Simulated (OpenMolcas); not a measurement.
# Mn³⁺ among point charges: CASSCF and CASPT2 levels and susceptibility

How does a field of 8 point charges split the states of Mn³⁺, and what χT follows?

Method: state-averaged CASSCF and CASPT2, spin-orbit coupling by RASSI with atomic mean-field integrals. Code: OpenMolcas 26.06.

## Step 1: What is computed

| Quantity | Value |
| --- | --- |
| Species | Mn³⁺ (manganese, Z = 25, 22 electrons) |
| Basis | ANO-RCC-VTZP [6s5p3d2f1g], 59 functions |
| Scalar Hamiltonian | DKH2, point nucleus |
| Inactive shells | 1s 2s 2p 3s 3p |
| Active space | 4 electrons in 5 orbitals (3d) |
| Some configurations of this space | 3d⁴ |
| Orbitals | optimised for each spin and parity, averaged over all roots |

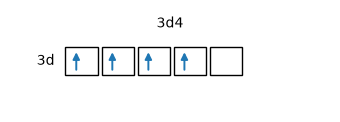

Occupation of the outer shells (arrows by Hund's rule).

The ion sits among 8 point charges of -1.28 e arranged as a cube (Oh), 1.87 Å from the ion.

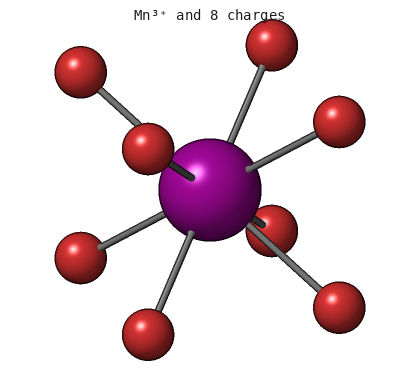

The ion and the point charges (red).

The work runs as a chain of OpenMolcas steps in one folder; each step below is one input file. Labels, J, g values, rates, χT and fits are worked out afterwards by a script from the matrices that RASSI stores. The input lists half of the charges; inversion (Group=XYZ) makes the rest.

## Step 2: GATEWAY and SEWARD: basis and integrals

File a.inp:

```
&GATEWAY
Coord
1

Mn 0.0 0.0 0.0
Basis=ANO-RCC-VTZP
Group=XYZ
NoMove
AngMom=0.0 0.0 0.0
AMFI
XField
4 Angstrom 0
1.079645 1.079645 1.079645 -1.280000
1.079645 1.079645 -1.079645 -1.280000
1.079645 -1.079645 1.079645 -1.280000
1.079645 -1.079645 -1.079645 -1.280000
&SEWARD
```

Command:

```
OMP_NUM_THREADS=1 MOLCAS_MEM=1689 MOLCAS_PROJECT=a pymolcas a.inp > a.log
```

The program printed:

```text
Basis set label: MN.ANO-RCC...6S5P3D2F1G.

      Electronic valence basis set:
      ------------------
      Associated Effective Charge  25.000000 au
      Associated Actual Charge     25.000000 au
      Nuclear Model: Point charge

      Shell  nPrim  nBasis  Cartesian Spherical Contaminant
         s      21       6        X
         p      15       5        X
         d      10       3                 X
         f       6       2                 X
         g       4       1                 X
                  Relativistic Douglas-Kroll-Hess integrals:
                    - DKH order of Hamiltonian: 2
                    - DKH order of Properties : 0
                  Atomic mean-field integrals
```

## Step 3: Reference wave functions, quintets of even parity, 5 roots

File a.inp:

```
&RASSCF
FileOrb=start.orb
Symmetry=1
Spin=5
nActEl=4 0 0
Inactive=3 6
Ras2=5 0
CIRoot=5 5 1
SDav=5
CIMx=300
Iter=120 100
PrWF=0.3
OrbListing=Nothing
MaxOrb=0
>>> COPY $Project.JobIph JOB001
```

start.orb holds the contracted functions of the basis, ordered by shell, or the orbitals of the step before.

The program printed, shortened:

```text
[...]
      Number of active orbitals                  5
[...]
      Spin quantum number                      2.0
[...]
      Active orbitals                            5   0
[...]
      Number of CSFs                             5
      Number of root(s) required                 5
[...]
      Convergence after  8 iterations
[...]
      Natural orbitals and occupation numbers for root  1
      sym 1:   1.000000   1.000000   1.000000  -0.000000   1.000000
      Natural orbitals and occupation numbers for root  2
      sym 1:  -0.000000   1.000000   1.000000   1.000000   1.000000
      Natural orbitals and occupation numbers for root  3
      sym 1:   1.000000  -0.000000   1.000000   1.000000   1.000000
::    RASSCF root number  1 Total energy:  -1164.11004564
::    RASSCF root number  2 Total energy:  -1164.11004564
::    RASSCF root number  3 Total energy:  -1164.11004564
::    RASSCF root number  4 Total energy:  -1164.09749885
::    RASSCF root number  5 Total energy:  -1164.09749885
```

## Step 4: Reference wave functions, triplets of even parity, 45 roots

File a.inp:

```
&RASSCF
FileOrb=start.orb
Symmetry=1
Spin=3
nActEl=4 0 0
Inactive=3 6
Ras2=5 0
CIRoot=45 45 1
SDav=45
CIMx=300
Iter=120 100
PrWF=0.3
OrbListing=Nothing
MaxOrb=0
>>> COPY $Project.JobIph JOB002
```

Command:

```
OMP_NUM_THREADS=1 MOLCAS_MEM=1689 MOLCAS_PROJECT=a pymolcas a.inp > a.log
```

The program printed, shortened:

```text
[...]
      Number of active orbitals                  5
[...]
      Spin quantum number                      1.0
[...]
      Active orbitals                            5   0
[...]
      Number of CSFs                            45
      Number of root(s) required                45
[...]
      Convergence after  7 iterations
[...]
      Natural orbitals and occupation numbers for root  1
      sym 1:   1.741861   0.219257   0.848345   0.227395   0.963142
      Natural orbitals and occupation numbers for root  2
      sym 1:   0.226903   0.848853   0.962458   0.219275   1.742511
      Natural orbitals and occupation numbers for root  3
      sym 1:   0.221448   0.219631   0.955063   0.854326   1.749532
::    RASSCF root number  1 Total energy:  -1164.01049110
::    RASSCF root number  2 Total energy:  -1164.01049110
::    RASSCF root number  3 Total energy:  -1164.01049110
[...]
::    RASSCF root number 27 Total energy:  -1163.96278198
::    RASSCF root number 28 Total energy:  -1163.96151897
::    RASSCF root number 29 Total energy:  -1163.96151897
::    RASSCF root number 30 Total energy:  -1163.96151897
```

## Step 5: Reference wave functions, singlets of even parity, 50 roots

File a.inp:

```
&RASSCF
FileOrb=start.orb
Symmetry=1
Spin=1
nActEl=4 0 0
Inactive=3 6
Ras2=5 0
CIRoot=50 50 1
SDav=50
CIMx=300
Iter=120 100
PrWF=0.3
OrbListing=Nothing
MaxOrb=0
>>> COPY $Project.JobIph JOB003
```

Command:

```
OMP_NUM_THREADS=1 MOLCAS_MEM=1689 MOLCAS_PROJECT=a pymolcas a.inp > a.log
```

The program printed, shortened:

```text
[...]
      Number of active orbitals                  5
[...]
      Spin quantum number                      0.0
[...]
      Active orbitals                            5   0
[...]
      Number of CSFs                            50
      Number of root(s) required                50
[...]
      Convergence after  7 iterations
[...]
      Natural orbitals and occupation numbers for root  1
      sym 1:   0.110646   0.110646   1.834031   0.110646   1.834031
      Natural orbitals and occupation numbers for root  2
      sym 1:   0.072653   0.075443   1.002569   0.997206   1.852130
      Natural orbitals and occupation numbers for root  3
      sym 1:   0.080854   0.991788   1.007559   0.072660   1.847139
::    RASSCF root number  1 Total energy:  -1163.96904030
::    RASSCF root number  2 Total energy:  -1163.96033781
::    RASSCF root number  3 Total energy:  -1163.96033781
[...]
::    RASSCF root number 27 Total energy:  -1163.88617099
::    RASSCF root number 28 Total energy:  -1163.88617099
::    RASSCF root number 29 Total energy:  -1163.86519327
::    RASSCF root number 30 Total energy:  -1163.86242553
```

## Step 6: RASSI: spin-orbit coupling between the states

File a.inp:

```
&RASSI
NrOfJobIphs=3 5 45 50
1 2 3 4 5
1 2 3 4 5 6 7 8 9 10 11 12 13 14 15 16 17 18 19 20 21 22 23 24 25 26 27
28 29 30 31 32 33 34 35 36 37 38 39 40 41 42 43 44 45
1 2 3 4 5 6 7 8 9 10 11 12 13 14 15 16 17 18 19 20 21 22 23 24 25 26 27
28 29 30 31 32 33 34 35 36 37 38 39 40 41 42 43 44 45 46 47 48 49 50
IphNames
JOB001
JOB002
JOB003
EJob
SpinOrbit
DIPRint=1.0
SOCoupling=1000.0
Subsets=2
Property=9
'ANGMOM' 1 'ANGMOM' 2 'ANGMOM' 3 'MLTPL  1' 1 'MLTPL  1' 2 'MLTPL  1' 3
'AMFI' 1 'AMFI' 2 'AMFI' 3
SOProperty=3
'ANGMOM' 1 'ANGMOM' 2 'ANGMOM' 3
```

Command:

```
OMP_NUM_THREADS=1 MOLCAS_MEM=1689 MOLCAS_PROJECT=a pymolcas a.inp > a.log
```

The program printed, shortened:

```text
SPIN-FREE ENERGIES:
  (Shifted by EMIN (a.u.) =      -1164.1100456354)
 SF State       Relative EMIN(au)   Rel lowest level(eV)    D:o, cm**(-1)      L_eff
     1             0.0000000000        0.0000000000              0.0000         2.0
     2             0.0000000000        0.0000000000              0.0000         2.0
     3             0.0000000000        0.0000000000              0.0000         2.0
     4             0.0125467872        0.3414154738           2753.7015         2.0
     5             0.0125467872        0.3414154738           2753.7015         2.0
     6             0.0995545317        2.7090168153          21849.6942         4.5
     7             0.0995545317        2.7090168153          21849.6942         4.5
     8             0.0995545317        2.7090168153          21849.6942         4.5
     9             0.1053941493        2.8679209037          23131.3421         4.8
    10             0.1053941493        2.8679209037          23131.3421         4.8
[...]
Eigenvalues of complex Hamiltonian:
   -----------------------------------
  (Shifted by EMIN (a.u.) =      -1164.1100456354)
 SO State       Relative EMIN(au)   Rel lowest level(eV)    D:o, cm**(-1)     J-value
     1            -0.0013115880        0.0000000000              0.0000         1.4
     2            -0.0011307137        0.0049218398             39.6973         1.6
     3            -0.0011307137        0.0049218398             39.6973         1.6
     4            -0.0011307137        0.0049218398             39.6973         1.6
     5            -0.0009611532        0.0095358151             76.9115         1.9
     6            -0.0009611532        0.0095358151             76.9115         1.6
     7            -0.0009611532        0.0095358151             76.9115         1.9
     8             0.0001768356        0.0405020681            326.6712         2.4
     9             0.0001768356        0.0405020681            326.6712         2.4
    10             0.0002936472        0.0436806754            352.3084         2.6
    11             0.0002936472        0.0436806754            352.3084         2.5
[...]
```

These steps: 32 s of run time, 1 thread of Arm Neoverse V1, shared host.

Spin-free states, with their symmetry labels:

```tsv
state	degeneracy	E (cm-1)	free-ion L (%)
5T2	3	0	D (100)
5E	2	2754	D (100)
3T1	3	21850	H (76)
3T2	3	23131	H (90)
3T1	3	24305	H (72)
3E	2	25442	H (97)
3T1	3	26919	P (69)
3T2	3	27510	F (49)
3T1	3	28906	F (50)
3A2	1	29096	F (100)
3T2	3	29769	G (55)
3E	2	30851	G (97)
1A1	1	30947	I (56)
3A1	1	32321	G (100)
3T1	3	32598	G (72)
1T1	3	32857	I (72)
1T2	3	34710	I (97)
1E	2	36284	G (56)
1A1	1	37096	G (49)
1A2	1	37126	I (100)
1T2	3	37291	I (88)
1T1	3	37903	G (72)
3T2	3	38416	D (98)
1E	2	39118	I (54)
```

With spin-orbit coupling:

| E (cm-1) | Degeneracy | Label | 2S+1 |
| --- | --- | --- | --- |
| 0.0 | 1 | A1 | 5 |
| 39.7 | 3 | T1 | 5 |
| 76.9 | 3 | T2 | 5 |
| 326.7 | 2 | E | 5 |
| 352.3 | 3 | T1 | 5 |
| 543.1 | 3 | T2 | 5 |
| 3030 | 1 | A2 | 5 |
| 3046 | 3 | T2 | 5 |
| 3062 | 2 | E | 5 |
| 3075 | 3 | T1 | 5 |
| 3088 | 1 | A1 | 5 |
| 21743 | 1 | A1 | 3 |
| 21973 | 3 | T1 | 3 |
| 22213 | 2 | E | 3 |
| 22247 | 3 | T2 | 3 |
| 23304 | 3 | T1 | 3 |
| 23354 | 2 | E | 3 |
| 23473 | 3 | T2 | 3 |
| 23536 | 1 | A2 | 3 |
| 24503 | 2 | E | 3 |
| 24503 | 3 | T2 | 3 |
| 24568 | 3 | T1 | 3 |
| 24660 | 1 | A1 | 3 |
| 25691 | 3 | T1 | 3 |

The table of states holds 24 of 43 computed; the rest, higher up, is left out.

Powder χT (cm³ K/mol): 0.09 at 2 K, 0.24 at 5 K, 0.47 at 10 K, 0.88 at 20 K, 1.37 at 50 K, 1.64 at 100 K, 1.84 at 150 K, 2.01 at 200 K, 2.15 at 250 K, 2.27 at 300 K.

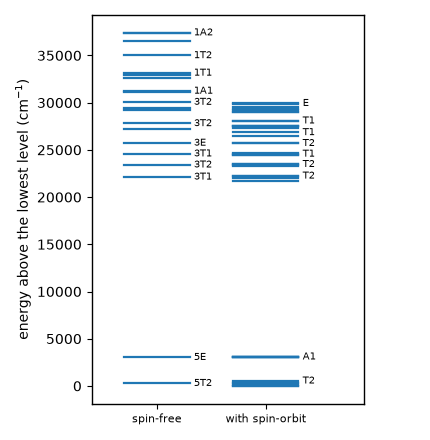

The states in the field without (left) and with (right) spin-orbit coupling.

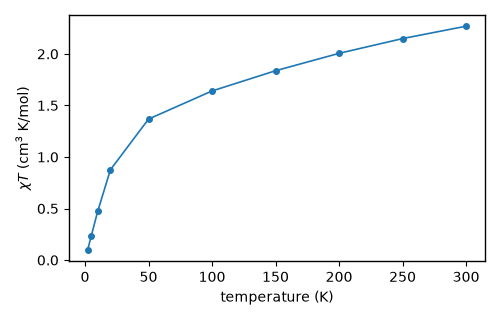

χT against temperature.

Orbitals of the lowest block (energies include the constant potential of the surroundings):

```tsv
shell	space	energy (hartree)	mean occupation	⟨r²⟩ (bohr²)
1s	inactive	-240.9608	2.000	0.00495
2s	inactive	-28.0286	2.000	0.0910
2p	inactive	-23.3851	6.000	0.0745
3s	inactive	-2.3266	2.000	0.820
3p	inactive	-0.9226	6.000	0.933
3d	RAS2		4.000	1.32
```

## Step 7: CASPT2: IPEA 0.25, imaginary shift 0.1 (closed shells correlated: 3s 3p)

File a.inp:

```
>>> COPY JOB001 $Project.JobIph
&CASPT2
Multistate=5 1 2 3 4 5
NoMult
Frozen=2 3
IPEA=0.25
Imaginary=0.1
MaxIter=60
WThr=0.0 0.3 0.05
PrWF=0.5
NoMix
>>> COPY JOB002 $Project.JobIph
&CASPT2
Multistate=45 1 2 3 4 5 6 7 8 9 10 11 12 13 14 15 16 17 18 19 20 21 22
23 24 25 26 27 28 29 30 31 32 33 34 35 36 37 38 39 40 41 42 43 44 45
NoMult
Frozen=2 3
IPEA=0.25
Imaginary=0.1
MaxIter=60
WThr=0.0 0.3 0.05
PrWF=0.5
NoMix
>>> COPY JOB003 $Project.JobIph
&CASPT2
Multistate=50 1 2 3 4 5 6 7 8 9 10 11 12 13 14 15 16 17 18 19 20 21 22
23 24 25 26 27 28 29 30 31 32 33 34 35 36 37 38 39 40 41 42 43 44 45 46
47 48 49 50
NoMult
Frozen=2 3
IPEA=0.25
Imaginary=0.1
MaxIter=60
WThr=0.0 0.3 0.05
PrWF=0.5
NoMix
```

The program printed, shortened:

```text
[...]
      Active orbitals                            5   0
[...]
      E2 (Variational):          -0.3698425167
      Total energy:           -1164.4798881521
[...]
::    CASPT2 Root  1     Total energy:  -1164.47988815
::    CASPT2 Root  2     Total energy:  -1164.47987216
[...]
::    CASPT2 Root 27     Total energy:  -1164.27996542
::    CASPT2 Root 28     Total energy:  -1164.28027418
::    CASPT2 Root 29     Total energy:  -1164.26951289
::    CASPT2 Root 30     Total energy:  -1164.26466722
```

Time for this run: 14 s (1 thread of Arm Neoverse V1, shared host).

SS-CASPT2: lowest energy less the reference's lowest, -0.3698 hartree; reference weights 0.938 to 0.957.

States without spin-orbit coupling:

```tsv
state	degeneracy	E (cm-1)	free-ion L (%)
5T2	3	0	D (100)
5E	2	3125	D (100)
3T1	3	20478	H (76)
3T2	3	21391	H (90)
3T1	3	22077	H (72)
3T1	3	23196	P (69)
3E	2	23556	H (97)
3T2	3	23899	F (49)
3A2	1	25402	F (100)
3T2	3	25878	G (55)
3T1	3	26028	F (50)
3E	2	27324	G (97)
3A1	1	28814	G (100)
1A1	1	29511	I (56)
3T1	3	29760	G (72)
1T1	3	30851	I (72)
1T2	3	31972	I (97)
3T2	3	32238	D (98)
1A1	1	32483	G (49)
1E	2	32683	G (56)
1T1	3	33141	G (72)
3E	2	34128	D (99)
1A2	1	34190	I (100)
1T2	3	34585	I (88)
```

With spin-orbit coupling:

```json
{"E (cm-1)": "0", "Degeneracy": "1", "Label": "A1", "2S+1": "5"}
{"E (cm-1)": "37", "Degeneracy": "3", "Label": "T1", "2S+1": "5"}
{"E (cm-1)": "72", "Degeneracy": "3", "Label": "T2", "2S+1": "5"}
{"E (cm-1)": "330", "Degeneracy": "2", "Label": "E", "2S+1": "5"}
{"E (cm-1)": "350", "Degeneracy": "3", "Label": "T1", "2S+1": "5"}
{"E (cm-1)": "540", "Degeneracy": "3", "Label": "T2", "2S+1": "5"}
{"E (cm-1)": "3400", "Degeneracy": "1", "Label": "A2", "2S+1": "5"}
{"E (cm-1)": "3410", "Degeneracy": "3", "Label": "T2", "2S+1": "5"}
{"E (cm-1)": "3420", "Degeneracy": "2", "Label": "E", "2S+1": "5"}
{"E (cm-1)": "3430", "Degeneracy": "3", "Label": "T1", "2S+1": "5"}
{"E (cm-1)": "3440", "Degeneracy": "1", "Label": "A1", "2S+1": "5"}
{"E (cm-1)": "20320", "Degeneracy": "1", "Label": "A1", "2S+1": "3"}
{"E (cm-1)": "20580", "Degeneracy": "3", "Label": "T1", "2S+1": "3"}
{"E (cm-1)": "20810", "Degeneracy": "2", "Label": "E", "2S+1": "3"}
{"E (cm-1)": "20860", "Degeneracy": "3", "Label": "T2", "2S+1": "3"}
{"E (cm-1)": "21550", "Degeneracy": "3", "Label": "T1", "2S+1": "3"}
{"E (cm-1)": "21620", "Degeneracy": "2", "Label": "E", "2S+1": "3"}
{"E (cm-1)": "21720", "Degeneracy": "3", "Label": "T2", "2S+1": "3"}
{"E (cm-1)": "21780", "Degeneracy": "1", "Label": "A2", "2S+1": "3"}
{"E (cm-1)": "22250", "Degeneracy": "2", "Label": "E", "2S+1": "3"}
{"E (cm-1)": "22260", "Degeneracy": "3", "Label": "T2", "2S+1": "3"}
{"E (cm-1)": "22320", "Degeneracy": "3", "Label": "T1", "2S+1": "3"}
{"E (cm-1)": "22400", "Degeneracy": "1", "Label": "A1", "2S+1": "3"}
{"E (cm-1)": "22820", "Degeneracy": "1", "Label": "A1", "2S+1": "3"}
```

Powder χT (cm³ K/mol): 0.10 at 2 K, 0.26 at 5 K, 0.51 at 10 K, 0.93 at 20 K, 1.40 at 50 K, 1.67 at 100 K, 1.86 at 150 K, 2.03 at 200 K, 2.17 at 250 K, 2.29 at 300 K.

## Step 8: The methods side by side

A. CASSCF
B. SS-CASPT2, IPEA 0.25, imaginary shift 0.1 (closed shells correlated: 3s 3p)

```tsv
method	ground state	first state of that spin (cm-1)	first gap with spin-orbit (cm-1)	χT at 300 K
A	5T2	5E 2754	39.7	2.27
B	5T2	5E 3125	37.4	2.29
```

## Step 9: Outcome

| quantity | value |
| --- | --- |
| method | SS-CASPT2, IPEA 0.25, imaginary shift 0.1 (closed shells correlated: 3s 3p) |
| spin-free ground state | 5T2, 3-fold in its orbital part |
| first state of the same spin within the active space | 5E at 3130 cm⁻¹ |
| lowest level | 1-fold A1 |
| next level | 37.4 cm⁻¹ |
| χT at 300 K | 2.29 cm³ K/mol |
| effective moment at 300 K | 4.28 μB |

Cost by method:

```tsv
method	time of its own steps	time with the reference
A. CASSCF	32 s	32 s
B. SS-CASPT2, IPEA 0.25, imaginary shift 0.1, +3s 3p	14 s	46 s
```

Times are of one thread on a shared host.

What this shows: The spin-free ground state (5T2) comes to 100 % from free-ion D terms and keeps the highest spin of the shell. χT at 300 K is 2.29, against 3.01 cm³ K/mol for the spin alone, so spin-orbit coupling lowers it. An active space of the d shell alone favours high spin; real ions in strong fields can be low spin. CASPT2 does not keep the components of a term degenerate, and the means are used. The field of point charges can differ much from that of real complexes. With metal d orbitals alone active, the gaps between spin states are rough; where two lie within a few thousand cm-1, their order is open. Point charges carry no covalency, so the field is a model and not that of real ligands.
